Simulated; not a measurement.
## Geometry relaxation, with input and output: S

S (R-3m, 1 atom in the cell), computed with DFT PBE, scalar-relativistic, plane waves, PAW, no spin polarisation.

The structure derives from an entry of the Crystallography Open Database. Figures and captions count atoms from 1; the log counts them from 0 in places.

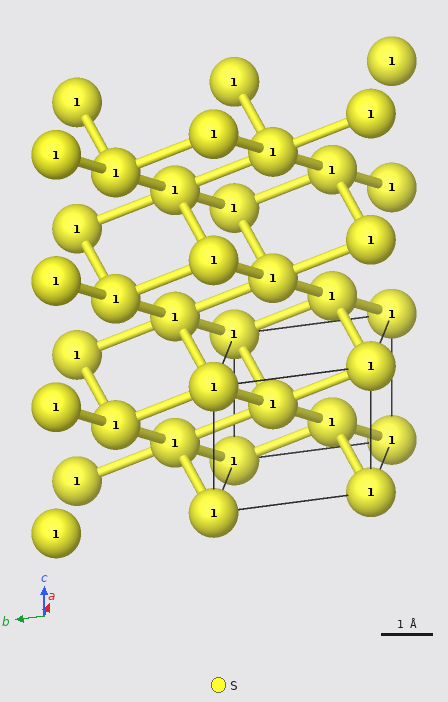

Fig. 1: The input geometry (ball-and-stick view of the cell 3 times as large as that of the calculation, set on its symmetry axes, repeated 1 × 2 × 3, seen at an oblique angle; atoms are numbered from 1 in the order of the input). Near neighbours in the crystal (not all of them lie inside the picture): S has 6 S at 2.15 Å.

Input file
```yaml
crystal:
  lattice:
    - [1.6951927729, 0.9787200038, 0.8775090794]
    - [-1.6951927729, 0.9787200038, 0.8775090794]
    - [0.0, -1.9574400075, 0.8775090795]
  atoms:
    - { symbol: S, position: [0.0, 0.0, 0.0] }
basis:
  ecutwfc: 420
kpoints:
  mp_grid: { grid: [21, 21, 21] }
hamiltonian:
  xc: pbe
scf:
  occupations: { method: fermi_dirac, width: 0.1 }
output:
  forces: true
  stress: true
  eigenvalues: true
  write_density: true
  write_potential: true
  elf: true
  volumetric_format: npy
relax:
  adjacent_minimum: "off"
  f_tol: 0.002
  max_steps: 60
  cell: { stress_tol: 0.08, p_target: 160.0 }
```

Run as:
```bash
dft run input.yaml --threads 1 --pin off --max-ram 2560MiB --backend cpu --events-out ev --progress --plain --runs-dir out
```

Log
```
Engine: dft, x86_64-unknown-linux-gnu
Pseudopotentials: kind: paw
Pseudopotential: S, paw, valence charge 6, recommended cutoff 420 eV (normal), S.paw
Functional definition: PBE
  parameter kappa = 0.804
  parameter beta = 0.06672455060314922
  exchange = pbe_x(kappa = kappa, mu = beta*pi^2/3)
  correlation = pbe_c(beta = beta)
Crystal: 1 atoms, lattice volume = 8.735 Å³
Basis set: ecut = 420 eV, 189 PW (Γ), exchange–correlation on 30×30×30 points (8 copies of the dense FFT grid, shifted against one another)
Bands: 7, of which v1, the nominal top of the filled ones, is band 3 counted from 1 (2 counted from 0)
Symmetry: 12 space group operations
Space group: R-3m (ITA 166), of the structure as read, at distance tolerance 2.1e-5 Å
k-points: 891 of 9261
Non-local potential: S, projectors of the file, l = 0: 2, l = 1: 2, l = 2: 2
PAW form: soft (Blöchl's): semilocal exchange-correlation on the pseudo side does not see the compensation charge
PAW one-centre angular grid: S, 110 points (default); XC on 64 Gauss nodes
Initial density: superposition of atomic densities (neutral atoms: chi_scale 0, normalization atom), corrected by the library's trained network
Initial wavefunctions: pseudopotential atomic-orbital guess
Functional: x = pbe(κ = 0.804, μ = 0.2195149727645171), c = pbe(β = 0.06672455060314922)
SCF iter   1: F=—  HF=-898.978790 eV  |F-HF|=—  |Δ(HF+E_count)|=         —  Δρ=2.04e-2  dr2=1.27e-2  ethr=1.77e-3  ⟨swp⟩=5.5  Hψ=55829  notcnv=0
preconditioner: auto → none  [metal: Δε(μ)=0.009 eV  Ē_g=20.373 eV  σ=0.100 eV  W_gap=0.02  n_scr=0 (ndim 8)  ℏωp=30.8 eV  f_vac=0.000  D(μ)=0.30/eV (n_scr^D=0)]
SCF iter   2: F=—  HF=-898.970756 eV  |F-HF|=—  |Δ(HF+E_count)|=   8.03e-3  Δρ=9.47e-3  dr2=2.42e-3  ethr=2.12e-4  ⟨swp⟩=1.0  Hψ=13365  notcnv=0
SCF iter   3: F=—  HF=-898.971477 eV  |F-HF|=—  |Δ(HF+E_count)|=   7.22e-4  Δρ=7.22e-4  dr2=1.26e-5  ethr=4.03e-5  ⟨swp⟩=1.0  Hψ=6186  notcnv=0
SCF iter   4: F=—  HF=-898.971518 eV  |F-HF|=—  |Δ(HF+E_count)|=   4.11e-5  Δρ=4.35e-5  dr2=7.91e-8  ethr=2.10e-7  ⟨swp⟩=2.2  Hψ=8721  notcnv=0
iter 5 did not close the SCF: its close was put off for the readings that it lacked (scf_convergence_deferred on its scf_iter line)
SCF iter   5: F=-898.971518 eV  HF=-898.971518 eV  |F-HF|=6.07e-10  |Δ(HF+E_count)|=   1.01e-8  Δρ=1.72e-5  dr2=9.78e-9  ethr=1.32e-9  ⟨swp⟩=1.3  Hψ=6537  notcnv=0
SCF iter   6: F=-898.971518 eV  HF=-898.971518 eV  |F-HF|=2.42e-11  |Δ(HF+E_count)|=   1.35e-9  Δρ=9.92e-7  dr2=2.63e-11  ethr=1.63e-10  ⟨swp⟩=4.2  Hψ=26550  notcnv=0
SCF 1 converged in 6 iterations: F = -898.971518 eV  dr2 = 2.63e-11
  greatest PAW one-centre occupation: 0.890 electrons in one spin orbital (limit 2), on the S atom at site 0 (counted from 0), in its partial waves of l = 0
relax step   1: F+E_penalty+E_count = -898.97151821 eV  Δ(F+E_penalty+E_count) = +0.000e0 eV  max|allowed force component| = 0.000e0 eV/Å  Δτ_max = 0.0000 Å  P = +161.654 GPa  Ω = 8.735 Å³  (6 SCF iters, dr2 threshold 1.00e-7 eV, accepted)
Crystal: 1 atoms, lattice volume = 8.780 Å³
Initial density: handed on by an earlier stage of this run
Initial wavefunctions: those handed on with the density
iter 1 solved again at ethr=1.42e-6 eV; its pass at ethr=3.10e-3 eV (dr2=8.51e-5 eV) is discarded
SCF iter   1: F=—  HF=-899.019148 eV  |F-HF|=—  |Δ(HF+E_count)|=         —  Δρ=1.37e-3  dr2=9.33e-5  ethr=1.42e-6  ⟨swp⟩=2.1  Hψ=59617  notcnv=0
preconditioner: auto → none  [metal: Δε(μ)=0.009 eV  Ē_g=20.329 eV  σ=0.100 eV  W_gap=0.02  n_scr=0 (ndim 8)  ℏωp=30.7 eV  f_vac=0.000  D(μ)=0.30/eV (n_scr^D=0)]
SCF iter   2: F=—  HF=-899.019176 eV  |F-HF|=—  |Δ(HF+E_count)|=   2.79e-5  Δρ=6.19e-4  dr2=1.54e-5  ethr=1.42e-6  ⟨swp⟩=1.0  Hψ=6251  notcnv=0
SCF iter   3: F=—  HF=-899.019174 eV  |F-HF|=—  |Δ(HF+E_count)|=   1.20e-6  Δρ=8.31e-5  dr2=2.00e-7  ethr=2.56e-7  ⟨swp⟩=1.0  Hψ=6259  notcnv=0
SCF iter   4: F=-899.019174 eV  HF=-899.019174 eV  |F-HF|=2.78e-10  |Δ(HF+E_count)|=   1.74e-8  Δρ=3.07e-6  dr2=5.87e-10  ethr=1.67e-9  ⟨swp⟩=6.3  Hψ=24944  notcnv=0
SCF 2 converged in 4 iterations: F = -899.019174 eV  dr2 = 5.87e-10
relax step   2: F+E_penalty+E_count = -899.01917436 eV  Δ(F+E_penalty+E_count) = -4.766e-2 eV  max|allowed force component| = 0.000e0 eV/Å  Δτ_max = 0.0000 Å  P = +159.757 GPa  Ω = 8.780 Å³  energy of the carried Pulay correction = -1.216e-5 eV  (4 SCF iters, dr2 threshold 1.00e-7 eV, accepted)
iter 1 solved again at ethr=6.75e-8 eV; its pass at ethr=3.10e-3 eV (dr2=4.05e-6 eV) is discarded
SCF iter   1: F=—  HF=-899.019672 eV  |F-HF|=—  |Δ(HF+E_count)|=         —  Δρ=2.89e-4  dr2=4.45e-6  ethr=6.75e-8  ⟨swp⟩=2.1  Hψ=56188  notcnv=0
preconditioner: auto → none  [metal: Δε(μ)=0.017 eV  Ē_g=20.332 eV  σ=0.100 eV  W_gap=0.04  n_scr=0 (ndim 8)  ℏωp=30.7 eV  f_vac=0.000  D(μ)=0.30/eV (n_scr^D=0)]
SCF iter   2: F=—  HF=-899.019717 eV  |F-HF|=—  |Δ(HF+E_count)|=   4.48e-5  Δρ=1.28e-4  dr2=7.00e-7  ethr=6.75e-8  ⟨swp⟩=1.0  Hψ=6261  notcnv=0
SCF iter   3: F=-899.019717 eV  HF=-899.019717 eV  |F-HF|=1.02e-9  |Δ(HF+E_count)|=   9.42e-8  Δρ=1.78e-5  dr2=9.85e-9  ethr=1.67e-9  ⟨swp⟩=5.8  Hψ=28792  notcnv=0
SCF 3 converged in 3 iterations: F = -899.019717 eV  dr2 = 9.85e-9
relax step   3: F+E_penalty+E_count = -899.01971676 eV  Δ(F+E_penalty+E_count) = -5.424e-4 eV  max|allowed force component| = 0.000e0 eV/Å  Δτ_max = 0.0000 Å  P = +159.891 GPa  Ω = 8.780 Å³  energy of the carried Pulay correction = -1.201e-5 eV  (3 SCF iters, dr2 threshold 1.00e-7 eV, accepted)
Crystal: 1 atoms, lattice volume = 8.779 Å³
iter 1 solved again at ethr=2.58e-9 eV; its pass at ethr=3.10e-3 eV (dr2=1.55e-7 eV) is discarded
SCF iter   1: F=—  HF=-899.018409 eV  |F-HF|=—  |Δ(HF+E_count)|=         —  Δρ=5.85e-5  dr2=1.61e-7  ethr=2.58e-9  ⟨swp⟩=2.3  Hψ=56018  notcnv=0
preconditioner: auto → none  [metal: Δε(μ)=0.001 eV  Ē_g=20.335 eV  σ=0.100 eV  W_gap=0.00  n_scr=0 (ndim 8)  ℏωp=30.7 eV  f_vac=0.000  D(μ)=0.30/eV (n_scr^D=0)]
SCF iter   2: F=-899.018455 eV  HF=-899.018455 eV  |F-HF|=1.79e-9  |Δ(HF+E_count)|=   4.59e-5  Δρ=2.74e-5  dr2=2.89e-8  ethr=1.22e-9  ⟨swp⟩=5.3  Hψ=26773  notcnv=0
SCF 4 converged in 2 iterations: F = -899.018455 eV  dr2 = 2.89e-8
relax step   4: F+E_penalty+E_count = -899.01845507 eV  Δ(F+E_penalty+E_count) = +1.262e-3 eV  max|allowed force component| = 0.000e0 eV/Å  Δτ_max = 0.0000 Å  P = +159.988 GPa  Ω = 8.779 Å³  energy of the carried Pulay correction = -1.159e-5 eV  (2 SCF iters, dr2 threshold 7.29e-8 eV, accepted)
Initial wavefunctions: pseudopotential atomic-orbital guess (no wavefunctions were taken with the density)
iter 1 solved again at ethr=1.07e-7 eV; its pass at ethr=3.10e-3 eV (dr2=6.44e-6 eV) is discarded
SCF iter   1: F=—  HF=-899.018424 eV  |F-HF|=—  |Δ(HF+E_count)|=         —  Δρ=2.84e-5  dr2=2.98e-8  ethr=1.07e-7  ⟨swp⟩=2.5  Hψ=72986  notcnv=0
SCF iter   2: F=—  HF=-899.018470 eV  |F-HF|=—  |Δ(HF+E_count)|=   4.60e-5  Δρ=1.42e-5  dr2=6.11e-9  ethr=4.96e-10  ⟨swp⟩=2.3  Hψ=8925  notcnv=0
SCF iter   3: F=—  HF=-899.018470 eV  |F-HF|=—  |Δ(HF+E_count)|=   2.35e-9  Δρ=1.36e-6  dr2=6.02e-11  ethr=1.02e-10  ⟨swp⟩=1.0  Hψ=6237  notcnv=0
SCF iter   4: F=-899.018470 eV  HF=-899.018470 eV  |F-HF|=2.27e-13  |Δ(HF+E_count)|=  1.76e-11  Δρ=1.98e-7  dr2=1.46e-12  ethr=1.00e-12  ⟨swp⟩=4.9  Hψ=19043  notcnv=0
SCF 5 converged in 4 iterations: F = -899.018470 eV  dr2 = 1.46e-12
relax step   5: F+E_penalty+E_count = -899.01847036 eV  Δ(F+E_penalty+E_count) = -1.529e-5 eV  max|allowed force component| = 0.000e0 eV/Å  Δτ_max = 0.0000 Å  P = +159.990 GPa  Ω = 8.779 Å³  stress off target by 1.48e-2 GPa  SCF on the basis re-selected at this cell (its energy is not comparable with the rows above)  (4 SCF iters)
```

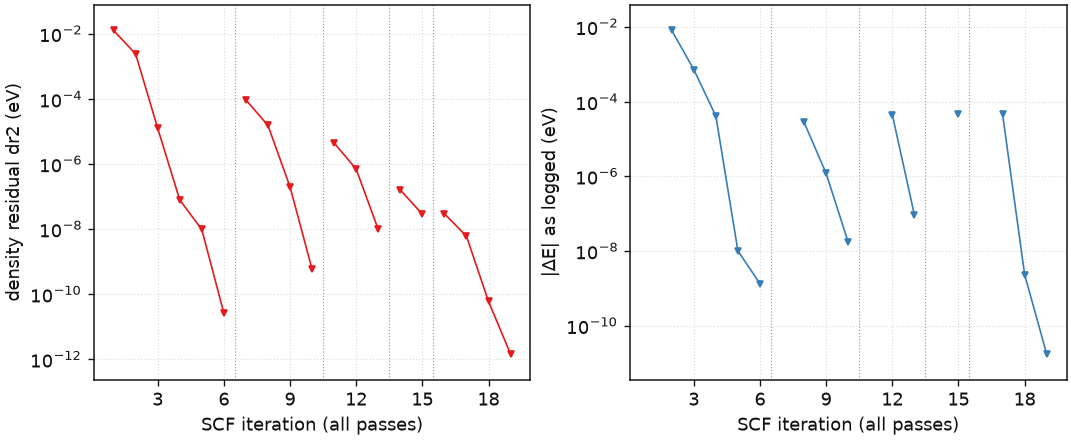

Fig. 2: Convergence of the self-consistent field: density residual dr2 and size of the energy change against the SCF iteration. The dotted lines part the SCF passes of the relaxation: geometry steps, rejected trials and re-solves on a re-selected basis. The 5 passes take 2 to 6 iterations each, 19 in all.

```
basis re-selected at this cell: Δ(F+E_penalty+E_count) = -1.529e-5 eV, ΔP = +0.002 GPa vs the last step (what re-selecting the basis moved, of the pressure what is left beyond the Pulay correction that the steps carried, after the strain that the cell walked since its last selection, with what the two solves' SCF thresholds leave and, on support functions, any second-order correction that the steps lacked; it is no measure of the basis error at this ecutwfc). This SCF's stress stands 1.48e-2 GPa from its target on what of the cell is left free (relax.cell.stress_tol is 8.00e-2 GPa) and its largest allowed force component is 0.00e0 eV/Å (relax.f_tol is 2.00e-3 eV/Å): within both
SCF converged after 4 iterations
Free energy (F): -899.018470 eV
Harris-Foulkes:  -899.018470 eV  (|F-HF|=2.27e-13)
Internal energy: -899.008764 eV  (E = F + TS)
E sigma→0 (E₀):  -899.013617 eV
Entropy (-TS):   -0.009707 eV (-9.707 meV/atom)
Fermi energy:    21.766911 eV
--- Per-component energies (eV) ---
  E_band       = 69.336069
  E_kinetic    = 123.935292
  E_local      = 7.028827  (includes V_loc(G=0)·N_el)
  E_nonlocal   = 29.514998
  E_hartree    = 4.896694
  E_xc         = -103.056505
  E_vxc        = -95.532398  (∫ρ·V_xc dr)
  E_paw        = -600.672232  (= ΣΔE_a)
  E_vpaw       = -5.404036  (= ΣTr[D̂ρ^β])
  E_aug_tail   = 0.000001  (compensation charges beyond the density's cutoff)
  E_ewald      = -360.655838
  E_smearing   = -0.009707  (= −TS)
  E_closure    = 0.000000  (closes the sum)
  Σ components = -899.018470   (vs F -899.018470, Δ=0.00e0)
--- Forces (eV/Å), atoms counted from 1 ---
  atom   1  S      0.00000000     0.00000000     0.00000000
  max |Σ_I F_I| component: 2.05e-33 eV/Å
--- Stress (GPa, compression-positive) ---
      159.985150      -0.000000       0.000000
        0.000000     159.985150       0.000000
        0.000000       0.000000     160.000926
  P = ⅓ Tr σ = 159.9904 GPa (1599.904 kbar)
--- Band table (eV; the first three rows and the last of 891) ---
  k-point 0: bands = ["-3.6650", "25.8993", "29.1248", "29.1248", "29.5498", "29.5498", "36.9424"]
  k-point 1: bands = ["-3.5840", "25.4088", "27.4490", "28.6768", "30.0235", "31.5401", "37.0292"]
  k-point 2: bands = ["-3.3412", "23.6147", "26.6462", "28.1328", "30.6189", "33.6198", "37.1776"]
  k-point 890: bands = ["13.4244", "13.9622", "16.6495", "17.7010", "21.2100", "21.6666", "38.0932"]
--- Relaxed structure (4 steps of the walk, 4 accepted, 1 SCFs on fresh bases) ---
  F+E_penalty+E_count = -899.01847036 eV   max|allowed force component| = 0.000e0 eV/Å   (the final SCF, on the basis selected at the relaxed cell)
  cell:  # Å, volume = 8.7787 Å³
    - [1.6873435122518872, 0.9741882310460587, 0.8900914472921841]
    - [-1.6873435122518872, 0.9741882310460587, 0.8900914472921841]
    - [3.534795911383399e-34, -1.9483764619959283, 0.8900914473974615]
  atoms:
    - { symbol: S, position: [0.0, 0.0, 0.0] }
```

Trajectory as extended XYZ (Å, eV, eV/Å), 5 frames, from step=1 to step=5
```
1
Lattice="1.6952 0.9787 0.8775 -1.6952 0.9787 0.8775 0.0000 -1.9574 0.8775" Properties=species:S:1:pos:R:3:forces:R:3 step=1 energy=-898.97152 pressure_GPa=161.65
S     0.0000    0.0000    0.0000    0.0000   0.0000   0.0000
1
Lattice="1.6892 0.9752 0.8883 -1.6892 0.9752 0.8883 0.0000 -1.9505 0.8883" Properties=species:S:1:pos:R:3:forces:R:3 step=2 energy=-899.01917 pressure_GPa=159.76
S     0.0000    0.0000    0.0000    0.0000   0.0000   0.0000
1
Lattice="1.6876 0.9743 0.8899 -1.6876 0.9743 0.8899 0.0000 -1.9487 0.8899" Properties=species:S:1:pos:R:3:forces:R:3 step=3 energy=-899.01972 pressure_GPa=159.89
S     0.0000    0.0000    0.0000    0.0000   0.0000   0.0000
1
Lattice="1.6873 0.9742 0.8901 -1.6873 0.9742 0.8901 0.0000 -1.9484 0.8901" Properties=species:S:1:pos:R:3:forces:R:3 step=4 energy=-899.01846 pressure_GPa=159.99
S     0.0000    0.0000    0.0000    0.0000   0.0000   0.0000
1
Lattice="1.6873 0.9742 0.8901 -1.6873 0.9742 0.8901 0.0000 -1.9484 0.8901" Properties=species:S:1:pos:R:3:forces:R:3 step=5 energy=-899.01847 pressure_GPa=159.99
S     0.0000    0.0000    0.0000    0.0000   0.0000   0.0000
```

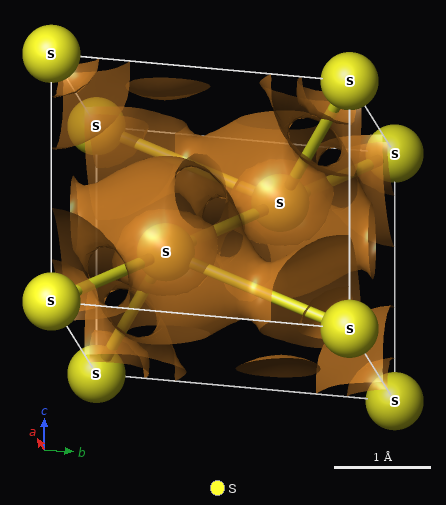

Fig. 3: Isosurface of the ELF at 0.6 (orange), seen at an oblique angle. Only the valence region is drawn (cores and ρ < 0.01 e/Å³ removed). Sticks mark near contacts. The outline is the cell set on symmetry axes. The ELF exceeds this value in one network that runs through the whole crystal, counted in one cell of 3 atoms. Along the contacts the grid gives the following. S–S (2.14 Å): the ELF peaks at about 0.80 between the atoms (a covalent bond). Core electrons are frozen (PAW), so the fields are smoothed inside the atomic spheres.

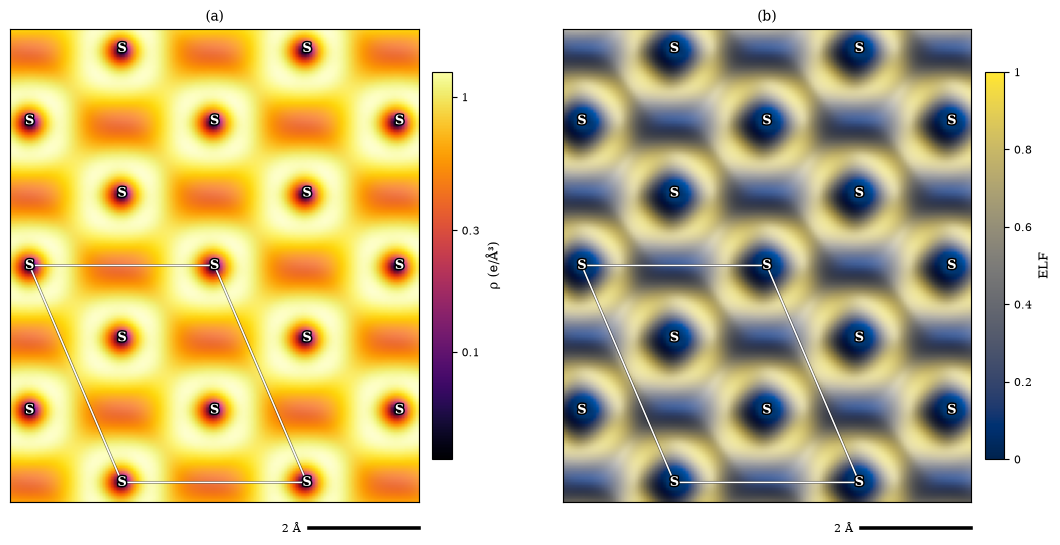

Fig. 4: (a) valence pseudo-density; (b) ELF on the (101) plane of the conventional cell. Atoms in the plane: S. S–S (2.14 Å): ρ at the midpoint is about 0.9 e/Å³; the ELF peaks at about 0.80 between the atoms (localised, shared-pair bonding). Away from the nuclei the density in this plane falls to 0.34 e/Å³ at its lowest.

Results in brief

| quantity | value |
| --- | --- |
| outcome | converged |
| space group (tolerance 0.01 Å) | R-3m (166) |
| electrons treated | 6 |
| free energy | −899.0185 eV |
| Fermi energy | 21.767 eV |
| gap on the k-point mesh | none (metallic) |
| pressure | 159.99 GPa |
| final volume | 8.78 Å³ |
| largest force (length of the vector) at the end | under 0.001 eV/Å |
| final cell | a = 2.142 Å, b = 2.142 Å, c = 2.142 Å, α = 103.95°, β = 103.95°, γ = 103.95° |
| hardware | 1 thread of Intel Xeon @ 2.50GHz (Skylake/Cascade Lake), 189 GiB of memory available, shared host |
| wall time | 57 s |
| peak memory | 0.4 GiB |

Notes

The cell was relaxed to the target pressure of the input; what is minimised is then the enthalpy E + pV.
